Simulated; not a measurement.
Si3H7OF: single-point calculation

System: Si3H7OF.
Method: RKS rPW86-PBE/def2-SVP.

The geometry comes from this level: PBE0-D4/def2-TZVP. Figures and captions count atoms from 1; the log counts them from 0 in places.

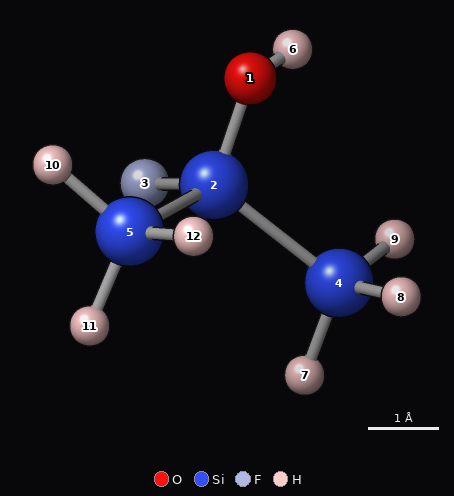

**Figure 1.** The structure (ball-and-stick view, seen at a tilt; atoms are numbered from 1 in the order of the input). Bond lengths as drawn: F–Si 1.61 Å, H–O 0.96 Å, H–Si 1.49 Å, O–Si 1.64 Å and Si–Si 2.34 to 2.35 Å.

**Key numbers**

| quantity | value |
| --- | --- |
| outcome | converged |
| total energy | −28534.4502 eV |
| SCF solution under orbital rotations | stable |
| largest force (length of the vector) | 1.588 eV/Å |
| dipole moment | 1.34 D |
| hardware | 4 threads of INTEL XEON PLATINUM @ 2.10GHz, 23 GiB of memory available, shared host |
| wall time | 2.1 s (CPU time 7.4 s) |
| peak memory | 0.54 GiB |

**Input**
```yaml
crystal:
  periodic: [false, false, false]
  atoms:
    - {symbol: O, position_ang: [0.292748, 2.005545, 0.324321]}
    - {symbol: Si, position_ang: [0.406198, 0.371702, 0.450656]}
    - {symbol: F, position_ang: [1.359346, -0.003026, 1.693026]}
    - {symbol: Si, position_ang: [-1.688037, -0.595346, 0.918458]}
    - {symbol: Si, position_ang: [1.430462, -0.357124, -1.528760]}
    - {symbol: H, position_ang: [-0.195451, 2.486293, 0.995444]}
    - {symbol: H, position_ang: [-1.547325, -2.045717, 1.214063]}
    - {symbol: H, position_ang: [-2.586650, -0.428236, -0.255827]}
    - {symbol: H, position_ang: [-2.312553, 0.079797, 2.091145]}
    - {symbol: H, position_ang: [2.740230, 0.317066, -1.728777]}
    - {symbol: H, position_ang: [1.640198, -1.828287, -1.459595]}
    - {symbol: H, position_ang: [0.537935, -0.057966, -2.680253]}
basis:
  gaussian: {orbitals: def2-SVP}
hamiltonian: {xc: {name: rPW86-PBE}}
scf: {lower_state_search: full}
output: {forces: true}
```

Launched with:
```bash
dft run in.yaml --threads 4 --pin off --events-out ev --progress --plain --max-ram 10444MiB
```

**What the program printed**
```
Functional definition: rPW86-PBE
  name "rPW86-PBE"
  cite "Murray, Lee & Langreth, J. Chem. Theory Comput. 5, 2754 (2009) doi:10.1021/ct900365q"
  cite "Perdew, Burke & Ernzerhof, Phys. Rev. Lett. 77, 3865 (1996) doi:10.1103/PhysRevLett.77.3865"
  parent pbe
  exchange = rpw86_x
  correlation = pbe_c
1285 factors; their error is unknown
mean field evaluation 1: about -28526.9727 eV, gradient 6.5e1 eV
mean field evaluation 2: about -28488.1799 eV, gradient 1.5e2 eV
mean field evaluation 4: about -28534.1932 eV, gradient 1.5e1 eV
mean field evaluation 8: about -28534.5593 eV, gradient 1.5e-1 eV
mean field evaluation 16: about -28534.4501 eV, gradient 9.8e-5 eV
mean field -28534.45008525 eV, -1048.6216992879 hartree, gradient 2.5e-5 eV, S^2 0.000000; 0 other end points of the search recorded, 0 dependent functions left out
the calculation of the forces begins
reference -28534.45020576 eV, -1048.6217037166 hartree; 33, 33 occupied and 84, 84 virtual orbitals, 1285 factors
Total energy: -28534.45020576 eV, -1048.6217037166 hartree
Atom 0 at     0.292748     2.005545     0.324321 Å, force     0.260097     0.895295    -0.617128 eV/Å
Atom 1 at     0.406198     0.371702     0.450656 Å, force    -0.718193    -0.693043    -0.946234 eV/Å
Atom 2 at     1.359346    -0.003026     1.693026 Å, force     0.938213    -0.396334     1.218938 eV/Å
Atom 3 at    -1.688037    -0.595346     0.918458 Å, force     0.112770     0.032937    -0.036198 eV/Å
Atom 4 at     1.430462    -0.357124    -1.528760 Å, force    -0.060730     0.042583     0.097920 eV/Å
Atom 5 at    -0.195451     2.486293     0.995444 Å, force    -0.359671     0.359798     0.487854 eV/Å
Atom 6 at    -1.547325    -2.045717     1.214063 Å, force    -0.001668    -0.273581     0.063046 eV/Å
Atom 7 at    -2.586650    -0.428236    -0.255827 Å, force    -0.190550     0.025201    -0.203280 eV/Å
Atom 8 at    -2.312553     0.079797     2.091145 Å, force    -0.124540     0.110769     0.213407 eV/Å
Atom 9 at     2.740230     0.317066    -1.728777 Å, force     0.244144     0.115335    -0.045515 eV/Å
Atom 10 at     1.640198    -1.828287    -1.459595 Å, force     0.049859    -0.267539    -0.002076 eV/Å
Atom 11 at     0.537935    -0.057966    -2.680253 Å, force    -0.149730     0.048580    -0.230733 eV/Å
Dipole moment:    -0.226974     0.154776     0.049223 e Å
```

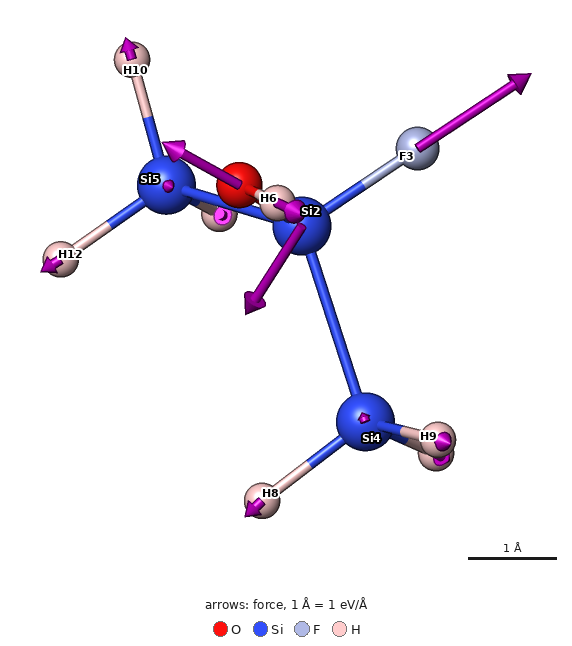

**Figure 2.** Forces on the atoms as pink arrows (ball-and-stick view, seen at a tilt; atoms are numbered from 1 in the order of the input). The largest act on F3 (1.59 eV/Å); Si2 (1.38 eV/Å); O1 (1.12 eV/Å); H6 (0.70 eV/Å). The geometry is not a stationary point of this energy.

Hardware: 4 threads of Intel Xeon Platinum 8581C. The machine was shared, and the program was a development build.
